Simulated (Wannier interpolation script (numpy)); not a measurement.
# Spin Hall conductivity of Pt by two programs

Pt, cubic, space group Im3̄m (No. 229), a = 3.168 Å. The same cell went through two programs with PBE and spin–orbit coupling: the unnamed code with PAW potentials and a cutoff of 420 eV, Quantum ESPRESSO with norm-conserving potentials and 966 eV. Both sets of Wannier functions (6 × 6 × 6 k-points) were summed by one script, so the plot compares the states and their Wannier functions, not the sum. Here σ^z_xy means spin along z carried along x by a field along y, in units of (ħ/e) S/cm; papers that use ħ/2e print twice the number.

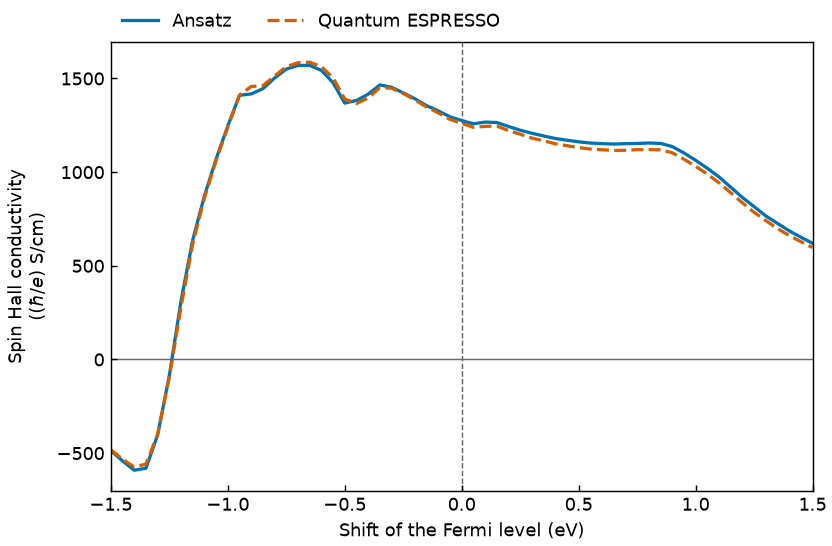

At the Fermi level the spin Hall conductivity σ^z_xy is 1280 with the unnamed code and 1260 (ħ/e) S/cm with Quantum ESPRESSO. Over the range shown the curves lie at most 40 (ħ/e) S/cm apart, at −0.90 eV, or 3 % of the largest value. What impurities add to the effect isn't part of this sum. Pt normally takes another structure (Fm3̄m).

The underlying crystal structure is not the ambient form of Pt, or its cell was measured under non-ambient conditions.

Unless a measurement is named, the values are calculated.

Wall times in the study that this comes from, which may hold more runs than are used here (PBE, spin-orbit, Pt, 1 atom), on shared hosts:

| program | run | k-mesh | cutoff | hardware | wall time |
| --- | --- | --- | --- | --- | --- |
| Wannier interpolation script | sums over meshes up to 138×138×138 | 6×6×6 | 420 eV | 2 threads of Arm Neoverse V2 | 59 s |
| Quantum ESPRESSO's pw.x | SCF | 9×9×9 | 966 eV | 2 MPI ranks of Arm Neoverse V2 | 16 s |
| Quantum ESPRESSO's pw.x | states at fixed density | 6×6×6 | 966 eV | 2 MPI ranks of Arm Neoverse V2 | 2.2 min |
| Wannier interpolation script | sums over meshes up to 138×138×138 | 6×6×6 | 966 eV | 2 threads of Arm Neoverse V2 | 56 s |

Each time is that of one step. Some steps read the files of earlier runs, which need not all be listed here.
